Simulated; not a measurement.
# Hf2ClO4 (slab): what the fields show

The calculation's input:

```
crystal:
  lattice:
    - [3.5874453693, 0.0, 0.0]
    - [-1.7937226846, 3.1068188245, 0.0]
    - [0.0, 0.0, 21.3612280955]
  atoms:
    - { symbol: O, position: [0.0, 0.0, 0.1872551513] }
    - { symbol: Hf, position: [0.6666666667, 0.3333333333, 0.2215361494] }
    - { symbol: O, position: [0.3333333333, 0.6666666667, 0.2558171475] }
    - { symbol: O, position: [0.6666666667, 0.3333333333, 0.3197112961] }
    - { symbol: Hf, position: [0.3333333333, 0.6666666667, 0.3544180158] }
    - { symbol: O, position: [0.0, 0.0, 0.3914207581] }
    - { symbol: Cl, position: [0.3333333333, 0.1666666667, 0.4944110914], spin: 1.0 }
basis:
  ecutwfc: 420
kpoints:
  mp_grid: { grid: [9, 9, 1] }
hamiltonian:
  xc: pbe
  pseudopotentials: { kind: paw, paw: { folder: soft_1 } }
  dispersion: d3bj
scf:
  occupations: { method: gaussian, width: 0.05 }
output:
  forces: true
  eigenvalues: true
  populations: true
  write_density: true
  write_potential: true
  elf: true
  volumetric_format: npy
magnetization:
  spin_polarized: true
efield:
  axis: 3
  dipole_correction: true
  ramp_width: 0.04
```

Command:

```sh
dft run input.yaml --threads 1 --pin off --max-ram 3072MiB --backend cpu --events-out ev --progress --plain --runs-dir out
```

A point of a scan over the structure, not its minimum; not relaxed (largest force 1.1 eV/Å); PAW files of the earlier set (soft_1); spin-polarised.

Theory: DFT PBE+D3(BJ), scalar-relativistic, plane waves, PAW.

Core electrons are frozen (PAW), and the valence fields are smoothed inside the atomic spheres.

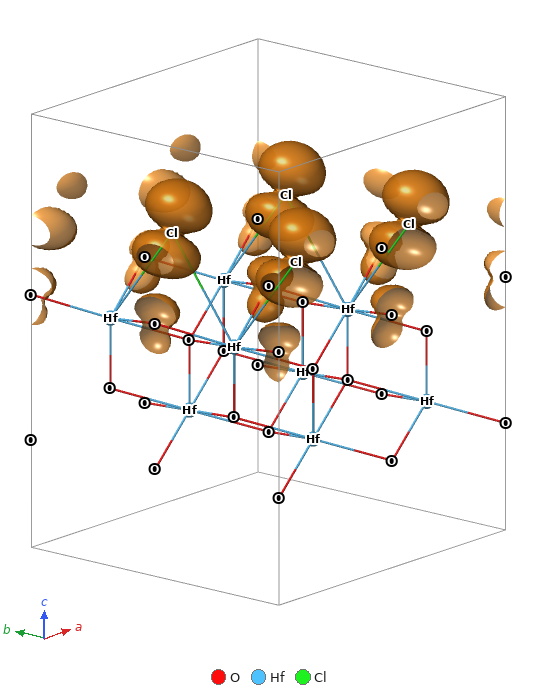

Figure 1. Isosurfaces of the magnetisation density (up minus down) at +0.04 (orange) and −0.04 e/Å³ (purple), seen at an oblique angle. Sticks mark near contacts.

Question: Where is the spin, and how is it ordered?

Answer: The spin density sits on Cl: +0.6 μB in one cell of 7 atoms, with smaller moments on other sites: O (up to +0.19 μB): a single local moment. The cell of the calculation (7 atoms) carries 1.0 μB of net spin moment. Only one sign reaches the isovalue.

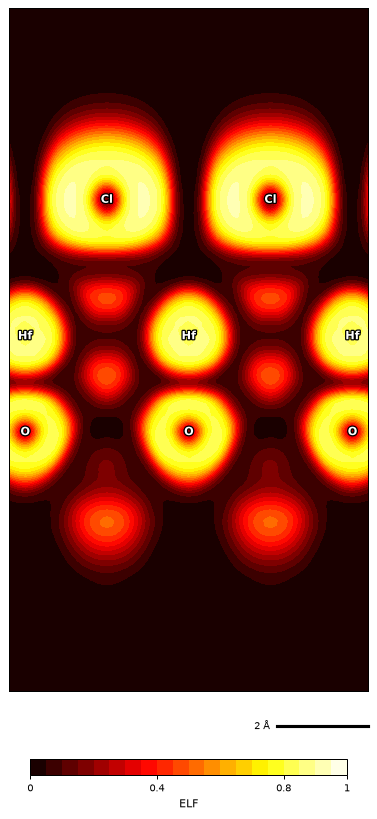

Figure 2. ELF on the (100) plane of the calculation cell, a cut from vacuum to vacuum.

Question: Interpret the plot.

Answer:
- The section cuts through O, Hf and Cl sites.
- Hf–O (2.11 Å): the ELF peaks at about 0.85 in the valence shell of O, 0.6 Å from its nucleus, and drops to about 0.20 between the two atoms: no shared electron pair shows on this line.
- Hf–Cl (3.49 Å): the ELF is about 0.05 at the midpoint: no localised pair shows between them.
- The features right at Hf lie inside the PAW spheres, where the map follows smoothed inner orbitals and isn't to be read closely.

The PBE+D3(BJ) single point behind this (7 atoms in its input) took 42 s of wall time on one thread of AMD EPYC 9R45 (Zen 5), with a peak memory of 0.75 GiB. The host was shared, and the program was a development build.
